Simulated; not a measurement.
**Run report: TiSi$_{2}$, single-point calculation**

TiSi$_{2}$ (Fddd, 6 atoms in the cell), computed with DFT, PBE, plane waves, PAW, no spin polarisation.

The structure derives from an entry of the Crystallography Open Database. Figures and captions count atoms from 1; the log counts them from 0 in places.

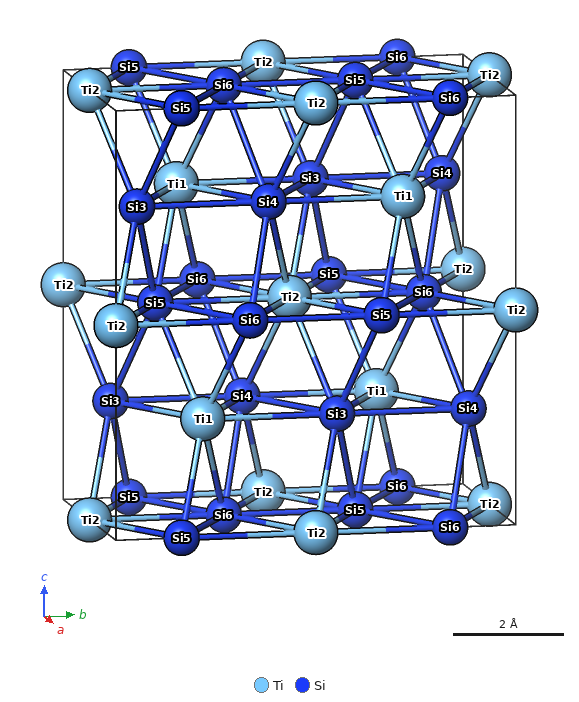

Fig. 1: The structure as given in the input (ball-and-stick view of the cell 4 times as large as that of the calculation, set on its symmetry axes, seen slightly off an axis; atoms are numbered from 1 in the order of the input). An atom can appear more than once, as a periodic image. Near neighbours in the periodic cell (some may lie outside the picture): Ti has 10 Si at 2.37 to 2.53 Å; Si has 5 Si at 2.36 to 2.55 Å and 5 Ti at 2.37 to 2.53 Å.

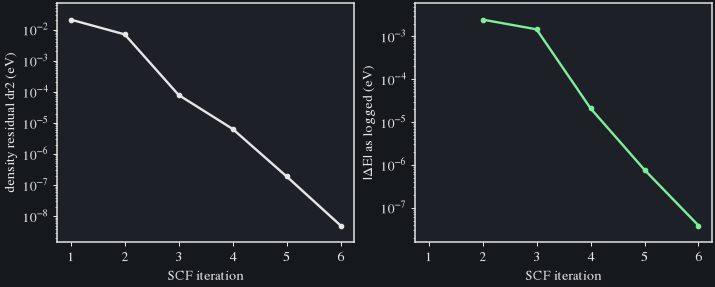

Fig. 2: Convergence of the self-consistent field: density residual dr2 and size of the energy change against the SCF iteration. The residual falls at every step.

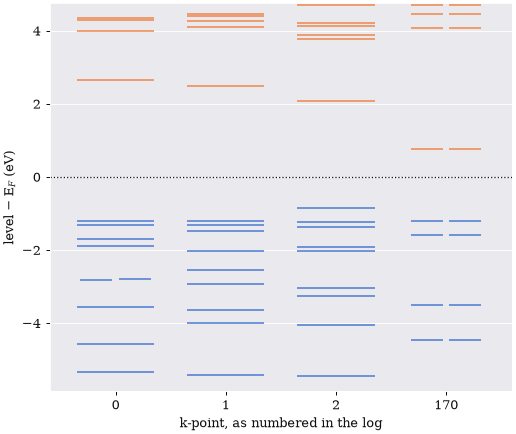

Fig. 3: Kohn–Sham levels near the Fermi level (dotted) at the few k-points that the log prints; levels within 0.02 eV of each other stand side by side. The system is metallic on the full mesh.

The input that produced these results follows, with the program's output.

Input file
```yaml
crystal:
  lattice:
    - [0.0, 3.7533445275, 3.9955063706]
    - [2.2063943022, 0.0, 3.9955063706]
    - [2.2063943022, 3.7533445275, 0.0]
  atoms:
    - { symbol: Ti, position: [0.75, 0.75, 0.75] }
    - { symbol: Ti, position: [0.5, 0.5, 0.5] }
    - { symbol: Si, position: [0.0855641034, 0.4144358966, 0.0855641034] }
    - { symbol: Si, position: [0.4144358966, 0.0855641034, 0.4144358966] }
    - { symbol: Si, position: [0.1644358966, 0.8355641034, 0.1644358966] }
    - { symbol: Si, position: [0.8355641034, 0.1644358966, 0.8355641034] }
basis:
  ecutwfc: 420
kpoints:
  mp_grid: { grid: [10, 10, 10] }
hamiltonian:
  xc: pbe
scf:
  occupations: { method: gaussian, width: 0.1 }
  n_extra_bands: 32
output:
  forces: true
  eigenvalues: true
  stress: true
```

Launch command:
```bash
dft run input.yaml --threads 1 --pin off --max-ram 2560MiB --backend cpu --events-out ev --progress --plain --runs-dir out
```

Output
```
scf.n_extra_bands = 32 over 20 filled bands (N_el = 40.0): the run solves 52 bands
Engine: dft, x86_64-unknown-linux-gnu
Pseudopotentials: kind: paw
Pseudopotential: Ti, paw, valence charge 12, recommended cutoff 420 eV (normal), Ti.paw
Pseudopotential: Si, paw, valence charge 4, recommended cutoff 420 eV (normal), Si.paw
Functional definition: PBE
  parameter kappa = 0.804
  parameter beta = 0.06672455060314922
  exchange = pbe_x(kappa = kappa, mu = beta*pi^2/3)
  correlation = pbe_c(beta = beta)
Crystal: 6 atoms, lattice volume = 66.176 Å³
Basis set: ecut = 420 eV, 1299 PW (Γ), exchange–correlation on 80×64×60 points (8 copies of the dense FFT grid, shifted against one another)
Bands: 52, of which v1, the nominal top of the filled ones, is band 20 counted from 1 (19 counted from 0)
Symmetry: 8 space group operations
Space group: Fddd (ITA 70), of the structure as read, at distance tolerance 4.0e-5 Å
k-points: 171 of 1000
Non-local potential: Ti, projectors of the file, l = 0: 3, l = 1: 2, l = 2: 3, l = 3: 1
Non-local potential: Si, projectors of the file, l = 0: 2, l = 1: 2, l = 2: 2
PAW form: soft (Blöchl's): semilocal exchange-correlation on the pseudo side does not see the compensation charge
PAW one-centre angular grid: Ti, 590 points (default); XC on 64 Gauss nodes
PAW one-centre angular grid: Si, 110 points (default); XC on 64 Gauss nodes
Initial density: superposition of atomic densities (neutral atoms: chi_scale 0, normalization atom), corrected by the library's trained network
Initial wavefunctions: pseudopotential atomic-orbital guess
Functional: x = pbe(κ = 0.804, μ = 0.2195149727645171), c = pbe(β = 0.06672455060314922)
SCF iter   1: F=—  HF=-7543.090645 eV  |F-HF|=—  |Δ(HF+E_count)|=         —  Δρ=5.01e-3  dr2=2.09e-2  ethr=1.77e-3  ⟨swp⟩=5.0  Hψ=38623  notcnv=0  defer=2597
preconditioner: auto → Kerker (q_TF=auto, 2.509 Å⁻¹)  [metal: Δε(μ)=0.013 eV  Ē_g=15.843 eV  σ=0.100 eV  W_gap=0.07  n_scr=16 (ndim 8)  ℏωp=22.4 eV  f_vac=0.000  D(μ)=1.82/eV (n_scr^D=12)]
SCF iter   2: F=—  HF=-7543.088162 eV  |F-HF|=—  |Δ(HF+E_count)|=   2.48e-3  Δρ=2.96e-3  dr2=7.00e-3  ethr=5.22e-5  ⟨swp⟩=1.0  Hψ=10260  notcnv=0  defer=2815
SCF iter   3: F=—  HF=-7543.086692 eV  |F-HF|=—  |Δ(HF+E_count)|=   1.47e-3  Δρ=2.91e-4  dr2=7.89e-5  ethr=1.75e-5  ⟨swp⟩=2.0  Hψ=6416  notcnv=0  defer=2815
SCF iter   4: F=—  HF=-7543.086671 eV  |F-HF|=—  |Δ(HF+E_count)|=   2.10e-5  Δρ=9.95e-5  dr2=6.40e-6  ethr=1.97e-7  ⟨swp⟩=2.2  Hψ=6617  notcnv=0  defer=2815
SCF iter   5: F=—  HF=-7543.086670 eV  |F-HF|=—  |Δ(HF+E_count)|=   7.66e-7  Δρ=1.42e-5  dr2=1.91e-7  ethr=1.60e-8  ⟨swp⟩=2.3  Hψ=5894  notcnv=0  defer=2815
SCF iter   6: F=-7543.086670 eV  HF=-7543.086670 eV  |F-HF|=3.80e-9  |Δ(HF+E_count)|=   3.83e-8  Δρ=2.19e-6  dr2=5.06e-9  ethr=2.50e-10  ⟨swp⟩=11.3  Hψ=48034  notcnv=0
SCF 1 converged in 6 iterations: F = -7543.086670 eV  dr2 = 5.06e-9
  greatest PAW one-centre occupation: 0.999 electrons in one spin orbital (limit 2), on the Ti atom at site 1 (counted from 0), in its partial waves of l = 0
SCF converged after 6 iterations
Free energy (F): -7543.086670 eV
Harris-Foulkes:  -7543.086670 eV  (|F-HF|=3.80e-9)
Internal energy: -7543.077359 eV  (E = F + TS)
E sigma→0 (E₀):  -7543.082014 eV
Entropy (-TS):   -0.009311 eV (-1.552 meV/atom)
Fermi energy:    16.420576 eV
--- Per-component energies (eV) ---
  E_band       = -61.035868
  E_kinetic    = 761.512853
  E_local      = -1766.159949  (includes V_loc(G=0)·N_el)
  E_nonlocal   = 124.210589
  E_hartree    = 819.449665
  E_xc         = -438.288920
  E_vxc        = -461.118144  (∫ρ·V_xc dr)
  E_paw        = -4151.131081  (= ΣΔE_a)
  E_vpaw       = -358.378033  (= ΣTr[D̂ρ^β])
  E_aug_tail   = 0.000263  (compensation charges beyond the density's cutoff)
  E_ewald      = -2892.670778
  E_smearing   = -0.009311  (= −TS)
  E_closure    = -0.000000  (closes the sum)
  Σ components = -7543.086670   (vs F -7543.086670, Δ=0.00e0)
--- Forces (eV/Å), atoms counted from 1 ---
  atom   1  Ti    -0.00000000     0.00000000     0.00000000
  atom   2  Ti     0.00000000    -0.00000000     0.00000000
  atom   3  Si     0.00000000    -0.00743263     0.00000000
  atom   4  Si    -0.00000000     0.00743263     0.00000000
  atom   5  Si    -0.00000000     0.00743263     0.00000000
  atom   6  Si     0.00000000    -0.00743263     0.00000000
  max |Σ_I F_I| component: 0.00e0 eV/Å
--- Stress (GPa, compression-positive) ---
       60.007451       0.000000      -0.000000
        0.000000      59.994775       0.000000
       -0.000000       0.000000      59.985733
  P = ⅓ Tr σ = 59.9960 GPa (599.960 kbar)
--- Band table (eV; the first three rows and the last of 171) ---
  k-point 0: bands = ["-38.9850", "-38.9012", "-15.6233", "-15.5133", "-15.4043", "-15.3744", "-15.3158", "-15.2576", "2.2911", "8.9196", "9.9482", "10.4018", "11.0967", "11.8465", "12.8624", "13.6153", "13.6255", "14.5444", "14.7109", "15.1156", "15.2258", "19.0797", "20.4143", "20.7160", "20.7631", "21.2191", "21.5932", "21.6287", "21.7409", "21.9964", "22.1040", "22.4546", "22.8660", "25.0222", "25.3084", "29.0825", "29.5016", "29.8543", "30.2740", "31.5072", "31.6400", "31.7199", "32.6423", "33.6152", "33.8380", "33.9665", "34.2920", "34.4263", "35.0785", "36.0928", "36.1088", "36.9739"]
  k-point 1: bands = ["-38.9834", "-38.9027", "-15.6216", "-15.5150", "-15.4096", "-15.3747", "-15.3147", "-15.2589", "2.4238", "8.7628", "9.5974", "10.2898", "10.9936", "12.4357", "12.7787", "13.4934", "13.8847", "14.3874", "14.9308", "15.1039", "15.2220", "18.9151", "20.5364", "20.6967", "20.8207", "20.8681", "21.1768", "21.3320", "21.8549", "22.5124", "22.5580", "22.8182", "23.0890", "25.2154", "25.5152", "28.2282", "29.0198", "29.4911", "30.1042", "30.8909", "31.4367", "31.7940", "32.7381", "33.0713", "33.3551", "33.8957", "34.5796", "34.9381", "35.7053", "36.3438", "37.0519", "37.6581"]
  k-point 2: bands = ["-38.9787", "-38.9069", "-15.6180", "-15.5194", "-15.4249", "-15.3734", "-15.3128", "-15.2611", "2.8119", "8.3471", "8.7953", "10.2708", "10.9768", "12.3793", "13.1580", "13.3890", "14.4045", "14.5050", "15.0462", "15.1887", "15.5653", "18.5034", "20.1964", "20.2947", "20.5415", "20.6259", "21.1314", "21.6171", "22.2179", "22.8148", "23.2987", "23.5586", "24.0601", "25.3024", "25.6833", "27.2532", "28.0193", "28.4908", "29.4216", "30.2301", "30.9814", "31.1433", "32.0181", "32.8864", "33.3852", "33.8125", "35.0705", "36.0709", "36.5122", "36.9996", "38.0896", "38.2353"]
  k-point 170: bands = ["-38.9425", "-38.9425", "-15.4900", "-15.4900", "-15.4856", "-15.4856", "-15.2867", "-15.2867", "4.5293", "4.5293", "10.4744", "10.4744", "11.9730", "11.9730", "12.9122", "12.9122", "14.8440", "14.8440", "15.2167", "15.2167", "17.1734", "17.1734", "20.4912", "20.4912", "20.8882", "20.8882", "21.1149", "21.1149", "21.6802", "21.6802", "22.8545", "22.8545", "24.1926", "24.1926", "26.0344", "26.0344", "27.8572", "27.8572", "31.9362", "31.9362", "32.2108", "32.2108", "33.6278", "33.6278", "34.2893", "34.2893", "34.5502", "34.5502", "35.7158", "35.7158", "38.0409", "38.0409"]
```

Results in brief

```tsv
quantity	value
outcome	converged
space group (tolerance 0.01 Å)	Fddd (70)
electrons treated	40
free energy	−7543.0867 eV
Fermi energy	16.421 eV
gap on the k-point mesh	none (metallic)
pressure	60.00 GPa
largest force (length of the vector)	0.007 eV/Å
hardware	1 thread of Intel Xeon @ 2.50GHz (Skylake/Cascade Lake), 192 GiB of memory available, shared host
wall time	24 s
peak memory	0.74 GiB
```

Remarks

Settings chosen away from the usual ones: scf.n_extra_bands set to 32. The cell is under a pressure of 60 GPa at this level, so it is not at its equilibrium volume.
